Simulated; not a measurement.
# CH4AlFS: one molecule under many settings

Aim: run CH4AlFS under a spread of inputs, and see what each costs and gives.

Computed with an electronic-structure code, Gaussian basis. Level: the settings change from run to run.

## (1) The relaxed structure

The structure was relaxed beforehand with PBE0-D4 in a triple-zeta def2 set.

SMILES `C[S][AlH][F]`, 8 atoms, charge 0, spin multiplicity 1.

Atoms are counted from 1 here; the program's logs count them from 0.

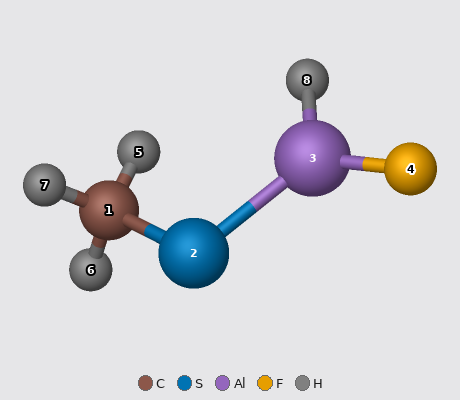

The geometry (carbon brown, sulfur blue, aluminium purple, fluorine amber, hydrogen grey); atoms are numbered from 1 in the order of the file.

## (2) rPW86-PBE/cc-pVTZ-DK

Set apart from the defaults: charge -1, multiplicity 2, coordinates scaled by 0.92, high accuracy.

in.yaml reads:

```yaml
crystal:
  periodic: [false, false, false]
  atoms:
    - {symbol: C, position_ang: [-0.633380, 1.065831, -0.186657]}
    - {symbol: S, position_ang: [-1.047115, -0.458324, 0.382095]}
    - {symbol: Al, position_ang: [0.722609, -1.347459, 0.241017]}
    - {symbol: F, position_ang: [0.833373, -2.797542, 0.664814]}
    - {symbol: H, position_ang: [0.336571, 1.125522, -0.437147]}
    - {symbol: H, position_ang: [-1.190900, 1.268516, -0.993831]}
    - {symbol: H, position_ang: [-0.826533, 1.738706, 0.529827]}
    - {symbol: H, position_ang: [1.890198, -0.647689, -0.251454]}
basis:
  gaussian: {orbitals: cc-pVTZ-DK}
total_charge: -1
magnetization: {spin_polarized: true, initial_magnetization: 1}
hamiltonian: {xc: {name: rPW86-PBE}}
accuracy: high
```

Command:

```
$ dft run in.yaml --threads 2 --pin off --events-out ev --progress --plain --max-ram 31744MiB --backend cpu
```

Log:

```text
Functional definition: rPW86-PBE
  name "rPW86-PBE"
  cite "Murray, Lee & Langreth, J. Chem. Theory Comput. 5, 2754 (2009) doi:10.1021/ct900365q"
  cite "Perdew, Burke & Ernzerhof, Phys. Rev. Lett. 77, 3865 (1996) doi:10.1103/PhysRevLett.77.3865"
  parent pbe
  exchange = rpw86_x
  correlation = pbe_c
3201 factors; integrals over basis functions are off by at most 3.8e-9 eV
mean field evaluation 1: about -21316.9769 eV, gradient 3.4e1 eV
mean field evaluation 2: about -21309.9231 eV, gradient 4.9e1 eV
mean field evaluation 4: about -21322.5078 eV, gradient 2.3e0 eV
mean field evaluation 8: about -21322.5275 eV, gradient 8.1e-2 eV
mean field evaluation 16: about -21322.5275 eV, gradient 1.8e-4 eV
mean field evaluation 32: about -21322.5176 eV, gradient 5.5e-1 eV
mean field -21322.52753608 eV, -783.5884340229 hartree, gradient 5.4e-8 eV, S^2 0.752571; 4 other end points of the search recorded, 0 dependent functions left out
reference -21322.52754933 eV, -783.5884345096 hartree; 25, 24 occupied and 159, 160 virtual orbitals, 3201 factors
Total energy: -21322.52754933 eV, -783.5884345096 hartree
Relativity: scalar
```

Wall time 31 s (2 threads, shared host); peak memory 1.2 GiB.

⟨S²⟩ 0.753.

## (3) B97M-V/def2-mTZVPP

This run has charge -1, multiplicity 2.

in.yaml reads:

```yaml
crystal:
  periodic: [false, false, false]
  atoms:
    - {symbol: C, position_ang: [-0.688456, 1.158512, -0.202888]}
    - {symbol: S, position_ang: [-1.138168, -0.498178, 0.415321]}
    - {symbol: Al, position_ang: [0.785445, -1.464629, 0.261975]}
    - {symbol: F, position_ang: [0.905840, -3.040806, 0.722624]}
    - {symbol: H, position_ang: [0.365838, 1.223393, -0.475160]}
    - {symbol: H, position_ang: [-1.294456, 1.378821, -1.080251]}
    - {symbol: H, position_ang: [-0.898406, 1.889898, 0.575899]}
    - {symbol: H, position_ang: [2.054563, -0.704010, -0.273319]}
basis:
  gaussian: {orbitals: def2-mTZVPP}
total_charge: -1
magnetization: {spin_polarized: true, initial_magnetization: 1}
hamiltonian: {xc: {name: B97M-V}}
output: {forces: true}
```

Same command.

Log:

```text
Functional definition: B97M-V
  name "B97M-V"
  cite "Mardirossian & Head-Gordon, J. Chem. Phys. 142, 074111 (2015) doi:10.1063/1.4907719"
  cite "Becke, J. Chem. Phys. 107, 8554 (1997) doi:10.1063/1.475007"
  cite "Vydrov & Van Voorhis, J. Chem. Phys. 133, 244103 (2010) doi:10.1063/1.3521275"
  # Of w^i u^j: cxij and so on, Table III.
  parameter cx00 = 1.000
  parameter cx01 = 1.308
  parameter cx02 = 1.901
  parameter cx10 = 0.416
  parameter cx11 = 3.070
  parameter css00 = 1.000
  parameter css02 = -1.855
  parameter css10 = -5.668
  parameter css32 = -20.497
  parameter css42 = -20.364
  parameter cos00 = 1.000
  parameter cos01 = 1.573
  parameter cos03 = -6.298
  parameter cos10 = 2.535
  parameter cos32 = -6.427
  parameter b = 6.0
  parameter c = 0.01
  gx(w, u) = cx00 + cx01*u + cx02*u^2 + (cx10 + cx11*u)*w
  gss(w, u) = css00 + css02*u^2 + css10*w + (css32*w^3 + css42*w^4)*u^2
  gos(w, u) = cos00 + cos01*u + cos03*u^3 + cos10*w + cos32*w^3*u^2
  exchange = spin_sum(e_x_unif_s*gx(b97_w, b97_u_x))
  correlation = spin_sum(e_c_pw_mod_same_spin*gss(b97_w, b97_u_same))
      + integral(e_c_pw_mod_opposite_spin*gos(b97_w_opposite, b97_u_opposite)) + vv10(b, c)
1047 factors; their error is unknown
mean field evaluation 1: about -21248.7431 eV, gradient 1.7e1 eV
mean field evaluation 2: about -21247.6532 eV, gradient 2.3e1 eV
mean field evaluation 4: about -21250.2533 eV, gradient 5.0e-1 eV
mean field evaluation 8: about -21250.2269 eV, gradient 1.1e-1 eV
mean field evaluation 16: about -21250.2269 eV, gradient 1.8e-4 eV
mean field evaluation 32: about -21249.4613 eV, gradient 4.9e-1 eV
mean field -21250.22693387 eV, -780.9314358987 hartree, gradient 3.2e-5 eV, S^2 0.753461; 4 other end points of the search recorded, 0 dependent functions left out
the calculation of the forces begins
reference -21250.22699726 eV, -780.9314382282 hartree; 25, 24 occupied and 87, 88 virtual orbitals, 1047 factors
Total energy: -21250.22699726 eV, -780.9314382282 hartree
Atom 0 at    -0.688456     1.158512    -0.202888 Å, force     0.017595     0.044676    -0.017551 eV/Å
Atom 1 at    -1.138168    -0.498178     0.415321 Å, force    -1.461448     0.449080     0.203038 eV/Å
Atom 2 at     0.785445    -1.464629     0.261975 Å, force     1.382433     0.684205    -0.537386 eV/Å
Atom 3 at     0.905840    -3.040806     0.722624 Å, force    -0.080195    -1.296835     0.421867 eV/Å
Atom 4 at     0.365838     1.223393    -0.475160 Å, force    -0.109428    -0.065605     0.046539 eV/Å
Atom 5 at    -1.294456     1.378821    -1.080251 Å, force     0.090082     0.052650     0.051337 eV/Å
Atom 6 at    -0.898406     1.889898     0.575899 Å, force     0.054044     0.004991    -0.102774 eV/Å
Atom 7 at     2.054563    -0.704010    -0.273319 Å, force     0.106917     0.126838    -0.065072 eV/Å
Dipole moment:    -0.577488     0.685044    -0.076015 e Å
```

Run time: 11 s. Hardware: 2 threads, shared host.

Largest force 1.633 eV/Å, ⟨S²⟩ 0.753.

## (4) CAM-B3LYP/cc-pVTZ-DK

Set apart from the defaults: unrestricted orbitals, density fitting with cc-pVTZ-jkfit, D4 dispersion, the search for lower states set to light.

in.yaml: that of step 3 with these lines changed.

```diff
@@ -12,6 +12,6 @@
 basis:
-  gaussian: {orbitals: def2-mTZVPP}
-total_charge: -1
-magnetization: {spin_polarized: true, initial_magnetization: 1}
-hamiltonian: {xc: {name: B97M-V}}
+  gaussian: {orbitals: cc-pVTZ-DK, fitting: {mean_field: cc-pVTZ-jkfit}}
+magnetization: {spin_polarized: true, initial_magnetization: 0}
+hamiltonian: {xc: {name: CAM-B3LYP}, dispersion: d4}
+scf: {lower_state_search: light}
 output: {forces: true}
```

Same command.

Log:

```text
Functional definition: CAM-B3LYP
  name "CAM-B3LYP"
  cite "Yanai, Tew & Handy, Chem. Phys. Lett. 393, 51 (2004) doi:10.1016/j.cplett.2004.06.011"
  cite "Iikura, Tsuneda, Yanai & Hirao, J. Chem. Phys. 115, 3540 (2001) doi:10.1063/1.1383587"
  cite "Becke, Phys. Rev. A 38, 3098 (1988) doi:10.1103/PhysRevA.38.3098"
  cite "Lee, Yang & Parr, Phys. Rev. B 37, 785 (1988) doi:10.1103/PhysRevB.37.785"
  cite "Vosko, Wilk & Nusair, Can. J. Phys. 58, 1200 (1980) doi:10.1139/p80-159"
  parameter alpha = 0.19
  parameter beta = 0.46
  parameter omega = 0.33/bohr
  parameter ac = 0.81
  # Exact exchange under (alpha + beta erf(omega r))/r, Becke's under what is left of 1/r.
  exchange = (1 - alpha - beta)*b88_x + beta*b88_x_sr(omega) + alpha*exact_x + beta*exact_x_lr(omega)
  correlation = (1 - ac)*vwn5_c + ac*lyp_c
520 factors; integrals over basis functions are off by at most 8.4e-1 eV
520 factors; integrals over basis functions are off by at most 5.8e-6 eV
mean field evaluation 1: about -21295.9687 eV, gradient 3.5e1 eV
mean field evaluation 2: about -21294.0585 eV, gradient 4.6e1 eV
mean field evaluation 4: about -21300.2426 eV, gradient 1.4e0 eV
mean field evaluation 8: about -21300.2549 eV, gradient 2.7e-2 eV
mean field -21300.25487078 eV, -782.7699286697 hartree, gradient 2.3e-5 eV, S^2 0.000000; 0 other end points of the search recorded, 0 dependent functions left out
the calculation of the forces begins
reference -21300.25499640 eV, -782.7699332863 hartree; 24, 24 occupied and 160, 160 virtual orbitals, 520 factors
Total energy: -21300.38734079 eV, -782.7747968531 hartree
Relativity: scalar
Atom 0 at    -0.688456     1.158512    -0.202888 Å, force     0.039516     0.241893    -0.085461 eV/Å
Atom 1 at    -1.138168    -0.498178     0.415321 Å, force    -0.005536    -0.164376     0.052822 eV/Å
Atom 2 at     0.785445    -1.464629     0.261975 Å, force     0.077262     0.278215    -0.104770 eV/Å
Atom 3 at     0.905840    -3.040806     0.722624 Å, force     0.016055    -0.225536     0.066119 eV/Å
Atom 4 at     0.365838     1.223393    -0.475160 Å, force    -0.125889     0.002328     0.029782 eV/Å
Atom 5 at    -1.294456     1.378821    -1.080251 Å, force     0.073103    -0.000934     0.097647 eV/Å
Atom 6 at    -0.898406     1.889898     0.575899 Å, force     0.025328    -0.062656    -0.101178 eV/Å
Atom 7 at     2.054563    -0.704010    -0.273319 Å, force    -0.099839    -0.068935     0.045039 eV/Å
Dipole moment:     0.099508     0.497639    -0.177478 e Å
```

Wall time 4.4 s (2 threads, shared host); peak memory 0.52 GiB.

Largest force 0.307 eV/Å, dipole 2.58 D, ⟨S²⟩ 0.000.

## (5) B3LYP5/aug-pcseg-2

This run has unrestricted orbitals, coordinates scaled by 1.25, the search for lower states set to off.

in.yaml reads:

```yaml
crystal:
  periodic: [false, false, false]
  atoms:
    - {symbol: C, position_ang: [-0.860570, 1.448140, -0.253610]}
    - {symbol: S, position_ang: [-1.422710, -0.622723, 0.519151]}
    - {symbol: Al, position_ang: [0.981806, -1.830787, 0.327468]}
    - {symbol: F, position_ang: [1.132300, -3.801008, 0.903279]}
    - {symbol: H, position_ang: [0.457297, 1.529241, -0.593950]}
    - {symbol: H, position_ang: [-1.618070, 1.723527, -1.350314]}
    - {symbol: H, position_ang: [-1.123007, 2.362373, 0.719873]}
    - {symbol: H, position_ang: [2.568204, -0.880013, -0.341649]}
basis:
  gaussian: {orbitals: aug-pcseg-2}
magnetization: {spin_polarized: true, initial_magnetization: 0}
hamiltonian: {xc: {name: B3LYP5}}
scf: {lower_state_search: off}
output: {forces: true}
```

Same command.

Log:

```text
Functional definition: B3LYP5
  name "B3LYP5"
  cite "Stephens, Devlin, Chabalowski & Frisch, J. Phys. Chem. 98, 11623 (1994) doi:10.1021/j100096a001"
  cite "Becke, Phys. Rev. A 38, 3098 (1988) doi:10.1103/PhysRevA.38.3098"
  cite "Lee, Yang & Parr, Phys. Rev. B 37, 785 (1988) doi:10.1103/PhysRevB.37.785"
  cite "Vosko, Wilk & Nusair, Can. J. Phys. 58, 1200 (1980) doi:10.1139/p80-159"
  parameter a0 = 0.2
  parameter ax = 0.72
  parameter ac = 0.81
  exchange = (1 - a0 - ax)*slater_x + ax*b88_x + a0*exact_x
  correlation = (1 - ac)*vwn5_c + ac*lyp_c
these checks for a lower state are left out or cut short: stability, starts, cluster_reference, orbital_swaps, neighbouring_geometries, increment
1316 factors; their error is unknown
mean field evaluation 1: about -21240.3223 eV, gradient 4.0e1 eV
mean field evaluation 2: about -21190.9772 eV, gradient 1.2e2 eV
mean field evaluation 4: about -21246.4224 eV, gradient 1.1e1 eV
mean field evaluation 8: about -21246.9519 eV, gradient 4.1e-2 eV
mean field evaluation 16: about -21247.0013 eV, gradient 1.0e-4 eV
mean field -21247.00129038 eV, -780.8128956866 hartree, gradient 2.9e-6 eV, S^2 0.000000; 0 other end points of the search recorded, 0 dependent functions left out
the calculation of the forces begins
reference -21247.00163875 eV, -780.8129084892 hartree; 24, 24 occupied and 260, 260 virtual orbitals, 1316 factors
Total energy: -21247.00163875 eV, -780.8129084892 hartree
Atom 0 at    -0.860570     1.448140    -0.253610 Å, force     0.411200     1.841407    -0.667906 eV/Å
Atom 1 at    -1.422710    -0.622723     0.519151 Å, force     3.074044     1.553454    -1.203154 eV/Å
Atom 2 at     0.981806    -1.830787     0.327468 Å, force     0.008360    -1.416524     0.437015 eV/Å
Atom 3 at     1.132300    -3.801008     0.903279 Å, force    -0.323511     4.140148    -1.208283 eV/Å
Atom 4 at     0.457297     1.529241    -0.593950 Å, force    -4.353795    -0.444383     1.178999 eV/Å
Atom 5 at    -1.618070     1.723527    -1.350314 Å, force     2.464385    -1.116165     3.692963 eV/Å
Atom 6 at    -1.123007     2.362373     0.719873 Å, force     0.830253    -3.225106    -3.141049 eV/Å
Atom 7 at     2.568204    -0.880013    -0.341649 Å, force    -2.110937    -1.332832     0.911415 eV/Å
Dipole moment:     0.158750     0.779682    -0.278939 e Å
Checks for a lower state left out: stability, starts, cluster_reference, orbital_swaps, neighbouring_geometries, increment
```

Run time: 8 s. Hardware: 2 threads, shared host; peak memory 0.94 GiB.

Largest force 4.578 eV/Å, dipole 4.05 D, ⟨S²⟩ 0.000.

## (6) revPBE0/STO-3G

Options: atoms shaken by 0.03 Å, high accuracy.

in.yaml reads:

```yaml
crystal:
  periodic: [false, false, false]
  atoms:
    - {symbol: C, position_ang: [-0.700684, 1.191990, -0.192368]}
    - {symbol: S, position_ang: [-1.143805, -0.515804, 0.384263]}
    - {symbol: Al, position_ang: [0.781712, -1.478028, 0.230644]}
    - {symbol: F, position_ang: [0.898727, -3.059585, 0.702288]}
    - {symbol: H, position_ang: [0.315069, 1.260940, -0.491287]}
    - {symbol: H, position_ang: [-1.299468, 1.393912, -1.100319]}
    - {symbol: H, position_ang: [-0.846099, 1.922415, 0.522707]}
    - {symbol: H, position_ang: [2.006469, -0.687691, -0.251650]}
basis:
  gaussian: {orbitals: STO-3G}
hamiltonian: {xc: {name: revPBE0}}
accuracy: high
output: {forces: true}
```

Launched as before.

Log:

```text
Functional definition: revPBE0
  name "revPBE0"
  cite "Zhang & Yang, Phys. Rev. Lett. 80, 890 (1998) doi:10.1103/PhysRevLett.80.890"
  cite "Adamo & Barone, J. Chem. Phys. 110, 6158 (1999) doi:10.1063/1.478522"
  cite "Perdew, Burke & Ernzerhof, Phys. Rev. Lett. 77, 3865 (1996) doi:10.1103/PhysRevLett.77.3865"
  parameter a = 0.25
  parameter kappa = 1.245
  parameter beta = 0.06672455060314922
  exchange = (1 - a)*pbe_x(kappa = kappa, mu = beta*pi^2/3) + a*exact_x
  correlation = pbe_c(beta = beta)
623 factors; integrals over basis functions are off by at most 7.2e-9 eV
mean field evaluation 1: about -20995.7123 eV, gradient 2.4e1 eV
mean field evaluation 2: about -20993.8758 eV, gradient 3.7e1 eV
mean field evaluation 4: about -20998.0050 eV, gradient 1.1e0 eV
mean field evaluation 8: about -20997.9802 eV, gradient 1.8e-2 eV
mean field evaluation 16: about -20997.9802 eV, gradient 3.0e-8 eV
mean field -20997.98021406 eV, -771.6615399245 hartree, gradient 3.1e-8 eV, S^2 0.000000; 0 other end points of the search recorded, 0 dependent functions left out
the calculation of the forces begins
reference -20997.98021609 eV, -771.6615399990 hartree; 24, 24 occupied and 8, 8 virtual orbitals, 623 factors
Total energy: -20997.98021609 eV, -771.6615399990 hartree
Atom 0 at    -0.700684     1.191990    -0.192368 Å, force    -0.993229    -3.396988    -2.237197 eV/Å
Atom 1 at    -1.143805    -0.515804     0.384263 Å, force     1.030569     0.279622    -0.064853 eV/Å
Atom 2 at     0.781712    -1.478028     0.230644 Å, force    -0.208964     0.291995     0.106938 eV/Å
Atom 3 at     0.898727    -3.059585     0.702288 Å, force    -0.091133     0.780778    -0.266379 eV/Å
Atom 4 at     0.315069     1.260940    -0.491287 Å, force     1.710784     0.001728    -0.472128 eV/Å
Atom 5 at    -1.299468     1.393912    -1.100319 Å, force     0.023047     0.339386     0.433025 eV/Å
Atom 6 at    -0.846099     1.922415     0.522707 Å, force    -0.887114     2.177038     2.278495 eV/Å
Atom 7 at     2.006469    -0.687691    -0.251650 Å, force    -0.583961    -0.473558     0.222099 eV/Å
Dipole moment:     0.210247     0.066957    -0.088402 e Å
```

It took 1.2 s on 2 threads, shared host.

Largest force 4.187 eV/Å, dipole 1.14 D.

## (7) PBE0/def2-TZVPD

This run has multiplicity 3, atoms shaken by 0.15 Å.

in.yaml reads:

```yaml
crystal:
  periodic: [false, false, false]
  atoms:
    - {symbol: C, position_ang: [-0.960101, 1.125426, -0.271249]}
    - {symbol: S, position_ang: [-1.300563, -0.766522, 0.488207]}
    - {symbol: Al, position_ang: [0.741058, -1.196932, 0.404267]}
    - {symbol: F, position_ang: [1.104781, -2.978073, 0.807359]}
    - {symbol: H, position_ang: [0.243446, 1.132199, -0.626489]}
    - {symbol: H, position_ang: [-1.179425, 1.210387, -1.114142]}
    - {symbol: H, position_ang: [-0.869352, 1.746345, 0.576020]}
    - {symbol: H, position_ang: [2.068481, -0.480898, -0.563501]}
basis:
  gaussian: {orbitals: def2-TZVPD}
magnetization: {spin_polarized: true, initial_magnetization: 2}
hamiltonian: {xc: {name: PBE0}}
output: {forces: true}
```

Launched as before.

Log:

```text
Functional definition: PBE0
  name "PBE0"
  cite "Adamo & Barone, J. Chem. Phys. 110, 6158 (1999) doi:10.1063/1.478522"
  cite "Perdew, Burke & Ernzerhof, Phys. Rev. Lett. 77, 3865 (1996) doi:10.1103/PhysRevLett.77.3865"
  parent pbe
  parameter a = 0.25
  parameter kappa = 0.804
  parameter beta = 0.06672455060314922
  exchange = (1 - a)*pbe_x(kappa = kappa, mu = beta*pi^2/3) + a*exact_x
  correlation = pbe_c(beta = beta)
1184 factors; their error is unknown
mean field evaluation 1: about -21228.0746 eV, gradient 4.8e1 eV
mean field evaluation 2: about -21194.6109 eV, gradient 8.8e1 eV
mean field evaluation 4: about -21237.7049 eV, gradient 4.9e0 eV
mean field evaluation 8: about -21237.8536 eV, gradient 2.3e-1 eV
mean field evaluation 16: about -21237.8772 eV, gradient 2.6e0 eV
mean field evaluation 32: about -21237.8894 eV, gradient 2.9e0 eV
mean field -21237.96995604 eV, -780.4810002713 hartree, gradient 1.2e-5 eV, S^2 2.008814; 5 other end points of the search recorded, 0 dependent functions left out
the calculation of the forces begins
reference -21237.97001112 eV, -780.4810022955 hartree; 25, 23 occupied and 177, 179 virtual orbitals, 1184 factors
Total energy: -21237.97001112 eV, -780.4810022955 hartree
Atom 0 at    -0.960101     1.125426    -0.271249 Å, force     9.136277    -2.576202    11.056513 eV/Å
Atom 1 at    -1.300563    -0.766522     0.488207 Å, force    -3.234496     0.461481    -0.281586 eV/Å
Atom 2 at     0.741058    -1.196932     0.404267 Å, force     5.496214    -2.864043    -0.058173 eV/Å
Atom 3 at     1.104781    -2.978073     0.807359 Å, force    -0.828167     3.075209    -0.621564 eV/Å
Atom 4 at     0.243446     1.132199    -0.626489 Å, force    -2.226437    -0.483039     1.444307 eV/Å
Atom 5 at    -1.179425     1.210387    -1.114142 Å, force    -5.764472     2.052638   -12.901297 eV/Å
Atom 6 at    -0.869352     1.746345     0.576020 Å, force    -1.057907     1.111451     0.627890 eV/Å
Atom 7 at     2.068481    -0.480898    -0.563501 Å, force    -1.521012    -0.777496     0.733911 eV/Å
Dipole moment:    -0.568180     0.695265    -0.153407 e Å
```

It took 24 s on 2 threads, shared host; peak memory 0.89 GiB.

Largest force 14.572 eV/Å, dipole 4.38 D, ⟨S²⟩ 2.009.

## (8) HF/aug-cc-pVTZ

This run has charge -1, multiplicity 2, finite nuclei, a point charge of 1.00 e beside it.

in.yaml reads:

```yaml
crystal:
  periodic: [false, false, false]
  atoms:
    - {symbol: C, position_ang: [-0.688456, 1.158512, -0.202888]}
    - {symbol: S, position_ang: [-1.138168, -0.498178, 0.415321]}
    - {symbol: Al, position_ang: [0.785445, -1.464629, 0.261975]}
    - {symbol: F, position_ang: [0.905840, -3.040806, 0.722624]}
    - {symbol: H, position_ang: [0.365838, 1.223393, -0.475160]}
    - {symbol: H, position_ang: [-1.294456, 1.378821, -1.080251]}
    - {symbol: H, position_ang: [-0.898406, 1.889898, 0.575899]}
    - {symbol: H, position_ang: [2.054563, -0.704010, -0.273319]}
basis:
  gaussian: {orbitals: aug-cc-pVTZ, nuclear_model: gaussian, point_charges: [{charge: 1.00, position_ang: [5.741, -0.080, 0.143]}]}
total_charge: -1
magnetization: {spin_polarized: true, initial_magnetization: 1}
hamiltonian: {xc: {name: HF}}
output: {forces: true}
```

The command is unchanged.

Log:

```text
Functional definition: HF
  name "HF"
  cite "Fock, Z. Phys. 61, 126 (1930) doi:10.1007/BF01340294"
  parent pbe
  exchange = exact_x
  correlation = 0
1584 factors; their error is unknown
mean field evaluation 1: about -21207.8074 eV, gradient 1.6e1 eV
mean field evaluation 2: about -21209.5646 eV, gradient 5.7e0 eV
mean field evaluation 4: about -21209.7676 eV, gradient 6.0e-1 eV
mean field evaluation 8: about -21210.0983 eV, gradient 3.5e-1 eV
a density is far from that of the atoms, so the factors are made again for it
1701 factors; integrals over basis functions are off by at most 1.0e-3 eV
mean field evaluation 16: about -21210.0993 eV, gradient 7.8e-4 eV
mean field -21210.09927150 eV, -779.4567715059 hartree, gradient 2.5e-5 eV, S^2 0.750054; 0 other end points of the search recorded, 0 dependent functions left out
the calculation of the forces begins
reference -21210.09927150 eV, -779.4567715059 hartree; 25, 24 occupied and 259, 260 virtual orbitals, 1701 factors
Total energy: -21210.09927150 eV, -779.4567715059 hartree
Atom 0 at    -0.688456     1.158512    -0.202888 Å, force    -0.103685     0.595747    -0.179371 eV/Å
Atom 1 at    -1.138168    -0.498178     0.415321 Å, force    -0.068125    -0.180516     0.140325 eV/Å
Atom 2 at     0.785445    -1.464629     0.261975 Å, force     1.047188    -0.084244    -0.324997 eV/Å
Atom 3 at     0.905840    -3.040806     0.722624 Å, force    -0.152029     0.343464    -0.085314 eV/Å
Atom 4 at     0.365838     1.223393    -0.475160 Å, force    -0.344003    -0.185944     0.071984 eV/Å
Atom 5 at    -1.294456     1.378821    -1.080251 Å, force     0.252494    -0.081615     0.252668 eV/Å
Atom 6 at    -0.898406     1.889898     0.575899 Å, force     0.113568    -0.212757    -0.269395 eV/Å
Atom 7 at     2.054563    -0.704010    -0.273319 Å, force     0.583398     0.128750     0.561841 eV/Å
Dipole moment:    -4.360989     0.023555     0.189125 e Å
```

Wall time 16 s (2 threads, shared host); peak memory 1.1 GiB.

Largest force 1.100 eV/Å, ⟨S²⟩ 0.750.

(Part 1 of 2 ends here.)
